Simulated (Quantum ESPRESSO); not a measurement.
# LiBr (Fm-3m): phonons against volume, part 5 of 8

Which modes of LiBr drive its thermal expansion?

Measurements to reproduce:
- volume expansion coefficient 149.4 1e-6/K and heat capacity C_P per formula unit 48.9 J/mol/K near room temperature (given in “High-Throughput Prediction of Finite-Temperature Properties using the Quasi-Harmonic Approximation”, 2016, arXiv:1603.06924)
- volume expansion coefficient 146.7 1e-6/K near room temperature (given in “Descriptors for thermal expansion in solids”, 2017, arXiv:1701.03966)

Quantum ESPRESSO 7.5; DFT LDA, scalar-relativistic, plane waves, GBRV ultrasoft pseudopotentials.

So far. Step 4 (Self-consistent run): On a basis chosen for the relaxed cell the pressure is -0.045 GPa, small enough for phonons. Step 5 (Born charges and dielectric tensor): The Born charges sum to zero within 0.030 e; the rest is removed before use. Acoustic frequencies in this log differ from zero by the error of the sum rule, which ph.x does not impose.

## (6) A displaced supercell

System of this step: LiBr. The cell holds 54 atoms: 27 Li and 27 Br. Its edges and angles: a = 11.262 Å, b = 11.262 Å, c = 11.262 Å, α = 60.0°, β = 60.0°, γ = 60.0°. It derives from LiBr, repeated 3×3×3.

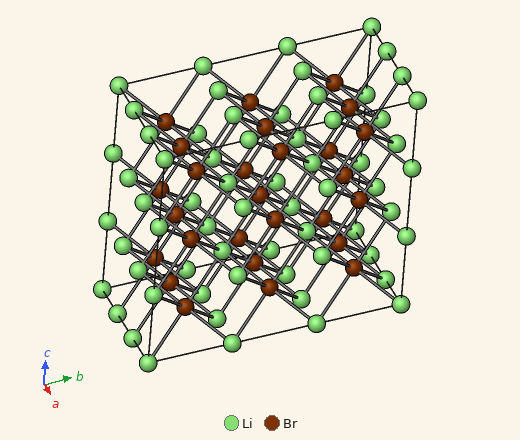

The cell of this step (lithium green, bromine brown). Bonds to atoms that aren't drawn are left out. Some periodic images of atoms are drawn too.

The input, disp-00001.in:

```
 &control
    calculation='scf',
    prefix='x',
    outdir='./tmp',
    pseudo_dir='./pseudo',
    tprnfor=.true.,
    disk_io='none',
 /
 &system
    ibrav=0,
    nat=54,
    ntyp=2,
    ecutwfc=34.0,
    ecutrho=204.0,
    occupations='fixed',
    nbnd=137,
 /
 &electrons
    conv_thr=1.0d-11,
    mixing_beta=0.7,
    electron_maxstep=100,
 /
ATOMIC_SPECIES
 Li      6.9400  Li.upf
 Br     79.9040  Br.upf
CELL_PARAMETERS angstrom
     0.000000000    7.963712463    7.963712463
     7.963712463    0.000000000    7.963712463
     7.963712463    7.963712463    0.000000000
ATOMIC_POSITIONS crystal
 Li     0.001775822   0.000000000   0.000000000
 Li     0.333333333   0.000000000   0.000000000
 Li     0.666666667   0.000000000   0.000000000
 Li     0.000000000   0.333333333   0.000000000
 Li     0.333333333   0.333333333   0.000000000
 Li     0.666666667   0.333333333   0.000000000
 Li     0.000000000   0.666666667   0.000000000
 Li     0.333333333   0.666666667   0.000000000
 Li     0.666666667   0.666666667   0.000000000
 Li     0.000000000   0.000000000   0.333333333
 Li     0.333333333   0.000000000   0.333333333
 Li     0.666666667   0.000000000   0.333333333
 Li     0.000000000   0.333333333   0.333333333
 Li     0.333333333   0.333333333   0.333333333
 Li     0.666666667   0.333333333   0.333333333
 Li     0.000000000   0.666666667   0.333333333
 Li     0.333333333   0.666666667   0.333333333
 Li     0.666666667   0.666666667   0.333333333
 Li     0.000000000   0.000000000   0.666666667
 Li     0.333333333   0.000000000   0.666666667
 Li     0.666666667   0.000000000   0.666666667
 Li     0.000000000   0.333333333   0.666666667
 Li     0.333333333   0.333333333   0.666666667
 Li     0.666666667   0.333333333   0.666666667
 Li     0.000000000   0.666666667   0.666666667
 Li     0.333333333   0.666666667   0.666666667
 Li     0.666666667   0.666666667   0.666666667
 Br     0.166666667   0.166666667   0.166666667
 Br     0.500000000   0.166666667   0.166666667
 Br     0.833333333   0.166666667   0.166666667
 Br     0.166666667   0.500000000   0.166666667
 Br     0.500000000   0.500000000   0.166666667
 Br     0.833333333   0.500000000   0.166666667
 Br     0.166666667   0.833333333   0.166666667
 Br     0.500000000   0.833333333   0.166666667
 Br     0.833333333   0.833333333   0.166666667
 Br     0.166666667   0.166666667   0.500000000
 Br     0.500000000   0.166666667   0.500000000
 Br     0.833333333   0.166666667   0.500000000
 Br     0.166666667   0.500000000   0.500000000
 Br     0.500000000   0.500000000   0.500000000
 Br     0.833333333   0.500000000   0.500000000
 Br     0.166666667   0.833333333   0.500000000
 Br     0.500000000   0.833333333   0.500000000
 Br     0.833333333   0.833333333   0.500000000
 Br     0.166666667   0.166666667   0.833333333
 Br     0.500000000   0.166666667   0.833333333
 Br     0.833333333   0.166666667   0.833333333
 Br     0.166666667   0.500000000   0.833333333
 Br     0.500000000   0.500000000   0.833333333
 Br     0.833333333   0.500000000   0.833333333
 Br     0.166666667   0.833333333   0.833333333
 Br     0.500000000   0.833333333   0.833333333
 Br     0.833333333   0.833333333   0.833333333
K_POINTS automatic
 2 2 2 0 0 0
```

Run with:

```
$ OMP_NUM_THREADS=1 mpirun -n 4 pw.x -nk 4 -in disp-00001.in > disp-00001.out
```

Log:

```text
[banner, memory and clock lines left out]
Program PWSCF v.7.5

     Message from routine setup:
     using ibrav=0 with symmetry is DISCOURAGED, use correct ibrav instead

     G-vector sticks info

     bravais-lattice index     =            0
     lattice parameter (alat)  =      21.2828  a.u.
     unit-cell volume          =    6816.6863 (a.u.)^3
     number of atoms/cell      =           54
     number of atomic types    =            2
     number of electrons       =       270.00
     number of Kohn-Sham states=          137
     kinetic-energy cutoff     =      34.0000  Ry
     charge density cutoff     =     204.0000  Ry
     scf convergence threshold =      1.0E-11
     mixing beta               =       0.7000
     number of iterations used =            8  plain     mixing
     Exchange-correlation=  SLA  PZ   NOGX NOGC
                           (   1   1   0   0   0   0   0)

     celldm(1)=  21.282833  celldm(2)=   0.000000  celldm(3)=   0.000000
     celldm(4)=   0.000000  celldm(5)=   0.000000  celldm(6)=   0.000000

     crystal axes: (cart. coord. in units of alat)
               a(1) = (   0.000000   0.707107   0.707107 )
               a(2) = (   0.707107   0.000000   0.707107 )
               a(3) = (   0.707107   0.707107   0.000000 )

     reciprocal axes: (cart. coord. in units 2 pi/alat)
               b(1) = ( -0.707107  0.707107  0.707107 )
               b(2) = (  0.707107 -0.707107  0.707107 )
               b(3) = (  0.707107  0.707107 -0.707107 )

     PseudoPot. # 1 for Li read from file:
     ./pseudo/Li.upf
     Pseudo is Ultrasoft, Zval =  3.0
     Using radial grid of  751 points,  5 beta functions with:
                l(1) =   0
                l(2) =   0
                l(3) =   0
                l(4) =   1
                l(5) =   1
     Q(r) pseudized with 10 coefficients,  rinner =    1.150   1.150   1.150

     PseudoPot. # 2 for Br read from file:
     ./pseudo/Br.upf
     Pseudo is Ultrasoft + core correction, Zval =  7.0
     Using radial grid of  879 points,  6 beta functions with:
                l(1) =   0
                l(2) =   0
                l(3) =   1
                l(4) =   1
                l(5) =   2
                l(6) =   2
     Q(r) pseudized with  8 coefficients,  rinner =    1.100   1.100   1.100
                                                       1.100   1.100

     atomic species   valence    mass     pseudopotential
     Li                3.00     6.94000     Li( 1.00)
     Br                7.00    79.90400     Br( 1.00)

      4 Sym. Ops. (no inversion) found

   Cartesian axes

     site n.     atom                  positions (alat units)
         1        Li     tau(   1) = (   0.0000000   0.0012557   0.0012557  )
         2        Li     tau(   2) = (   0.0000000   0.2357023   0.2357023  )
         3        Li     tau(   3) = (   0.0000000   0.4714045   0.4714045  )
         4        Li     tau(   4) = (   0.2357023   0.0000000   0.2357023  )
         5        Li     tau(   5) = (   0.2357023   0.2357023   0.4714045  )
         6        Li     tau(   6) = (   0.2357023   0.4714045   0.7071068  )
         7        Li     tau(   7) = (   0.4714045   0.0000000   0.4714045  )
         8        Li     tau(   8) = (   0.4714045   0.2357023   0.7071068  )
         9        Li     tau(   9) = (   0.4714045   0.4714045   0.9428090  )
        10        Li     tau(  10) = (   0.2357023   0.2357023   0.0000000  )
        11        Li     tau(  11) = (   0.2357023   0.4714045   0.2357023  )
        12        Li     tau(  12) = (   0.2357023   0.7071068   0.4714045  )
        13        Li     tau(  13) = (   0.4714045   0.2357023   0.2357023  )
        14        Li     tau(  14) = (   0.4714045   0.4714045   0.4714045  )
        15        Li     tau(  15) = (   0.4714045   0.7071068   0.7071068  )
        16        Li     tau(  16) = (   0.7071068   0.2357023   0.4714045  )
[...]
20        Li     tau(  20) = (   0.4714045   0.7071068   0.2357023  )
        21        Li     tau(  21) = (   0.4714045   0.9428090   0.4714045  )
        22        Li     tau(  22) = (   0.7071068   0.4714045   0.2357023  )
        23        Li     tau(  23) = (   0.7071068   0.7071068   0.4714045  )
        24        Li     tau(  24) = (   0.7071068   0.9428090   0.7071068  )
        25        Li     tau(  25) = (   0.9428090   0.4714045   0.4714045  )
        26        Li     tau(  26) = (   0.9428090   0.7071068   0.7071068  )
        27        Li     tau(  27) = (   0.9428090   0.9428090   0.9428090  )
        28        Br     tau(  28) = (   0.2357023   0.2357023   0.2357023  )
        29        Br     tau(  29) = (   0.2357023   0.4714045   0.4714045  )
        30        Br     tau(  30) = (   0.2357023   0.7071068   0.7071068  )
        31        Br     tau(  31) = (   0.4714045   0.2357023   0.4714045  )
        32        Br     tau(  32) = (   0.4714045   0.4714045   0.7071068  )
        33        Br     tau(  33) = (   0.4714045   0.7071068   0.9428090  )
        34        Br     tau(  34) = (   0.7071068   0.2357023   0.7071068  )
        35        Br     tau(  35) = (   0.7071068   0.4714045   0.9428090  )
        36        Br     tau(  36) = (   0.7071068   0.7071068   1.1785113  )
        37        Br     tau(  37) = (   0.4714045   0.4714045   0.2357023  )
        38        Br     tau(  38) = (   0.4714045   0.7071068   0.4714045  )
        39        Br     tau(  39) = (   0.4714045   0.9428090   0.7071068  )
        40        Br     tau(  40) = (   0.7071068   0.4714045   0.4714045  )
        41        Br     tau(  41) = (   0.7071068   0.7071068   0.7071068  )
        42        Br     tau(  42) = (   0.7071068   0.9428090   0.9428090  )
        43        Br     tau(  43) = (   0.9428090   0.4714045   0.7071068  )
[...]
47        Br     tau(  47) = (   0.7071068   0.9428090   0.4714045  )
        48        Br     tau(  48) = (   0.7071068   1.1785113   0.7071068  )
        49        Br     tau(  49) = (   0.9428090   0.7071068   0.4714045  )
        50        Br     tau(  50) = (   0.9428090   0.9428090   0.7071068  )
        51        Br     tau(  51) = (   0.9428090   1.1785113   0.9428090  )
        52        Br     tau(  52) = (   1.1785113   0.7071068   0.7071068  )
        53        Br     tau(  53) = (   1.1785113   0.9428090   0.9428090  )
        54        Br     tau(  54) = (   1.1785113   1.1785113   1.1785113  )

     number of k points=     5
                       cart. coord. in units 2pi/alat
        k(    1) = (   0.0000000   0.0000000   0.0000000), wk =   0.2500000
        k(    2) = (  -0.3535534  -0.3535534   0.3535534), wk =   0.5000000
        k(    3) = (  -0.7071068   0.0000000   0.0000000), wk =   0.2500000
        k(    4) = (  -0.3535534  -0.3535534  -0.3535534), wk =   0.5000000
        k(    5) = (   0.0000000  -0.7071068   0.0000000), wk =   0.5000000

     Dense  grid:   335461 G-vectors     FFT dimensions: ( 100, 100, 100)

     Smooth grid:   182639 G-vectors     FFT dimensions: (  80,  80,  80)

     Initial potential from superposition of free atoms

     starting charge     257.8292, renormalised to     270.0000
     Starting wfcs are  243 randomized atomic wfcs

     per-process dynamical memory:   578.3 Mb

     Self-consistent Calculation

     iteration #  1     ecut=    34.00 Ry     beta= 0.70
     Davidson diagonalization with overlap
     ethr =  1.00E-02,  avg # of iterations =  2.0

     Threshold (ethr) on eigenvalues was too large:
     Diagonalizing with lowered threshold

     Davidson diagonalization with overlap
     ethr =  1.76E-04,  avg # of iterations =  3.4

     total energy              =   -1649.33238022 Ry
     estimated scf accuracy    <       0.49718787 Ry

     iteration #  2     ecut=    34.00 Ry     beta= 0.70
     Davidson diagonalization with overlap
     ethr =  1.84E-04,  avg # of iterations =  2.0

     total energy              =   -1649.36435204 Ry
     estimated scf accuracy    <       0.01886776 Ry

     iteration #  3     ecut=    34.00 Ry     beta= 0.70
     Davidson diagonalization with overlap
     ethr =  6.99E-06,  avg # of iterations =  6.2

     total energy              =   -1649.37171974 Ry
     estimated scf accuracy    <       0.00045336 Ry

     iteration #  4     ecut=    34.00 Ry     beta= 0.70
     Davidson diagonalization with overlap
     ethr =  1.68E-07,  avg # of iterations =  6.6

     total energy              =   -1649.37200702 Ry
     estimated scf accuracy    <       0.00001627 Ry

     iteration #  5     ecut=    34.00 Ry     beta= 0.70
     Davidson diagonalization with overlap
     ethr =  6.03E-09,  avg # of iterations =  6.0

     total energy              =   -1649.37202411 Ry
     estimated scf accuracy    <       0.00000059 Ry

     iteration #  6     ecut=    34.00 Ry     beta= 0.70
     Davidson diagonalization with overlap
     ethr =  2.18E-10,  avg # of iterations =  6.8

     total energy              =   -1649.37202500 Ry
     estimated scf accuracy    <       0.00000023 Ry

     iteration #  7     ecut=    34.00 Ry     beta= 0.70
     Davidson diagonalization with overlap
     ethr =  8.45E-11,  avg # of iterations =  2.0

     total energy              =   -1649.37202505 Ry
     estimated scf accuracy    <          4.3E-09 Ry

     iteration #  8     ecut=    34.00 Ry     beta= 0.70
     Davidson diagonalization with overlap
     ethr =  1.61E-12,  avg # of iterations =  6.8

     total energy              =   -1649.37202506 Ry
     estimated scf accuracy    <          2.6E-09 Ry

     iteration #  9     ecut=    34.00 Ry     beta= 0.70
     Davidson diagonalization with overlap
     ethr =  9.77E-13,  avg # of iterations =  2.0

     total energy              =   -1649.37202506 Ry
     estimated scf accuracy    <          6.4E-10 Ry

     iteration # 10     ecut=    34.00 Ry     beta= 0.70
     Davidson diagonalization with overlap
     ethr =  2.36E-13,  avg # of iterations =  2.2

     End of self-consistent calculation

          k = 0.0000 0.0000 0.0000 ( 22995 PWs)   bands (ev):

   -40.4562 -40.4553 -40.4550 -40.4542 -40.4540 -40.4537 -40.4535 -40.4525
   -40.4523 -40.4520 -40.4520 -40.4517 -40.4516 -40.4515 -40.4515 -40.4515
   -40.4515 -40.4514 -40.4512 -40.4511 -40.4497 -40.4497 -40.4494 -40.4494
   -40.4484 -40.4481 -40.4474 -11.1641 -10.7246 -10.7211 -10.7206 -10.7203
   -10.7203 -10.7203 -10.7195 -10.7162 -10.5452 -10.5451 -10.5433 -10.5433
   -10.5415 -10.5414 -10.3707 -10.3679 -10.3647 -10.3645 -10.3643 -10.3638
   -10.3638 -10.3633 -10.3631 -10.3629 -10.3594 -10.3566  -0.0115  -0.0112
    -0.0106  -0.0099  -0.0098  -0.0097  -0.0086  -0.0081   0.0294   0.0297
     0.0303   0.0315   0.0316   0.0320   0.0387   0.0394   0.0403   0.0404
     0.0404   0.0405   0.0407   0.0407   0.0408   0.0421   0.0436   0.0439
     0.1992   0.2000   0.2003   0.2007   0.2010   0.2021   0.2022   0.2033
     0.2037   0.2040   0.2043   0.2053   1.6312   1.6315   1.6317   1.6323
     1.6327   1.6328   1.6328   1.6328   1.6334   1.6338   1.6341   1.6344
     1.8935   1.8949   1.8949   1.8949   1.8961   1.8966   1.8966   1.8971
     1.8983   1.8983   1.8984   1.8997   2.4757   2.4779   2.4779   2.4799
     2.4804   2.4805   2.4806   2.4806   2.4807   2.4807   2.4808   2.4810
[...]
8.4626

          k =-0.3536-0.3536 0.3536 ( 22814 PWs)   bands (ev):

[...]
8.6373

          k =-0.7071 0.0000 0.0000 ( 22796 PWs)   bands (ev):

[...]
9.3309

          k =-0.3536-0.3536-0.3536 ( 22814 PWs)   bands (ev):

[...]
8.6362

          k = 0.0000-0.7071 0.0000 ( 22796 PWs)   bands (ev):

[...]
-0.0151  -0.0143  -0.0136   0.6540   0.6552   0.6552   0.6564   0.8250
     0.8251   0.8259   0.8260   0.9979   0.9990   0.9994   0.9995   0.9997
     0.9998   1.0001   1.0013   1.3328   1.3329   1.3462   1.3471   1.3471
     1.3481   1.5676   1.5701   1.5706   1.5707   1.5708   1.5708   1.5715
     1.5738   1.7021   1.7035   1.8149   1.8156   1.8158   1.8162   1.9100
     1.9114   1.9129   1.9136   1.9137   1.9144   1.9160   1.9178   2.0879
     2.0889   2.0910   2.0912   2.0913   2.0914   2.0936   2.0946   2.3198
     2.3198   2.3207   2.3207   2.6687   2.6691   2.6703   2.6707   9.3305
     9.3311

     highest occupied, lowest unoccupied level (ev):     2.7243    7.8733

!    total energy              =   -1649.37202506 Ry
     estimated scf accuracy    <          4.2E-12 Ry

     The total energy is the sum of the following terms:
     one-electron contribution =    -188.75968040 Ry
     hartree contribution      =     165.30011297 Ry
     xc contribution           =    -787.10133817 Ry
     ewald contribution        =    -838.81111946 Ry

     convergence has been achieved in  10 iterations

     Forces acting on atoms (cartesian axes, Ry/au):

     atom    1 type  1   force =     0.00000000   -0.00082311   -0.00082311
     atom    2 type  1   force =    -0.00000000    0.00011740    0.00011740
     atom    3 type  1   force =     0.00000000    0.00011703    0.00011703
     atom    4 type  1   force =     0.00011937   -0.00001906   -0.00000328
     atom    5 type  1   force =    -0.00000135    0.00002601    0.00002880
     atom    6 type  1   force =    -0.00011992   -0.00000164   -0.00001880
     atom    7 type  1   force =     0.00011992   -0.00001880   -0.00000164
     atom    8 type  1   force =    -0.00011937   -0.00000328   -0.00001906
     atom    9 type  1   force =     0.00000135    0.00002880    0.00002601
     atom   10 type  1   force =     0.00011937   -0.00000328   -0.00001906
     atom   11 type  1   force =    -0.00000135    0.00002880    0.00002601
     atom   12 type  1   force =    -0.00011992   -0.00001880   -0.00000164
     atom   13 type  1   force =     0.00004096   -0.00001354   -0.00001354
     atom   14 type  1   force =    -0.00003822   -0.00001080   -0.00001080
     atom   15 type  1   force =     0.00001284    0.00003002    0.00003002
     atom   16 type  1   force =    -0.00000000   -0.00012270   -0.00012152
[...]
atom   47 type  2   force =    -0.00000000   -0.00005252   -0.00005446
     atom   48 type  2   force =     0.00000000    0.00022280    0.00005651
     atom   49 type  2   force =    -0.00003225   -0.00000210   -0.00002137
     atom   50 type  2   force =     0.00003420   -0.00001923   -0.00000196
     atom   51 type  2   force =     0.00000008    0.00002069    0.00002176
     atom   52 type  2   force =     0.00000484    0.00005563    0.00005563
     atom   53 type  2   force =     0.00004113   -0.00002021   -0.00002021
     atom   54 type  2   force =    -0.00004236   -0.00002078   -0.00002078

     Total force =     0.001396     Total SCF correction =     0.000003
     Message from routine punch:
     Nothing written, as per user request (disk_io='none')
```

The job ended after 8.3 min (4 MPI ranks of Arm Neoverse V1, shared host; 33 min of CPU time).

At this level the gap is 5.15 eV on the k-mesh of the self-consistent run, which can miss the band edges.

## (7) Forces on a displaced cell

One atom (for the harmonic constants) or a pair of atoms (for the cubic ones) is moved by a few hundredths of an ångström; the forces on all atoms give a column of force constants. The threshold is tight because the forces are small.

disp-00002.in, as its differences from disp-00001.in of step 6:

```diff
@@ -30,3 +30,3 @@
 ATOMIC_POSITIONS crystal
- Li     0.001775822   0.000000000   0.000000000
+ Li     0.000000000   0.000000000   0.000000000
  Li     0.333333333   0.000000000   0.000000000
@@ -57,3 +57,3 @@
  Li     0.666666667   0.666666667   0.666666667
- Br     0.166666667   0.166666667   0.166666667
+ Br     0.168442489   0.166666667   0.166666667
  Br     0.500000000   0.166666667   0.166666667
```

Run with:

```
$ OMP_NUM_THREADS=1 mpirun -n 4 pw.x -nk 4 -in disp-00002.in > disp-00002.out
```

Log:

```text
[banner, memory and clock lines left out]
Program PWSCF v.7.5

     Message from routine setup:
     using ibrav=0 with symmetry is DISCOURAGED, use correct ibrav instead

     G-vector sticks info

     bravais-lattice index     =            0
     lattice parameter (alat)  =      21.2828  a.u.
     unit-cell volume          =    6816.6863 (a.u.)^3
     number of atoms/cell      =           54
     number of atomic types    =            2
     number of electrons       =       270.00
[...]
atom    1 type  1   force =    -0.00004151   -0.00002030   -0.00002030
     atom    2 type  1   force =     0.00000165    0.00005512    0.00005512
     atom    3 type  1   force =     0.00004217   -0.00001996   -0.00001996
[...]
atom   53 type  2   force =     0.00000037   -0.00000283   -0.00000283
     atom   54 type  2   force =    -0.00000980    0.00000185    0.00000185

     Total force =     0.002510     Total SCF correction =     0.000007
     Message from routine punch:
     Nothing written, as per user request (disk_io='none')
[key lines of the parts left out:]
!    total energy              =   -1649.37199623 Ry
convergence has been achieved in  10 iterations
```

Wall time 10 min (4 MPI ranks).

[end of part 5 of 8]

[Logs are printed without paths, hosts, clocks, repeated set-up lines and the standing remarks that a program may print on its own settings, such as how far it seeks lower states.]

[Hosts, paths, dates, database ids (printed as entryN), source tags and the programs' standing remarks are cut or masked in the printed files.]

[A step with changed settings may run another functional than the one named; its input shows which.]

[Of the runs on displaced cells, only some may be shown.]
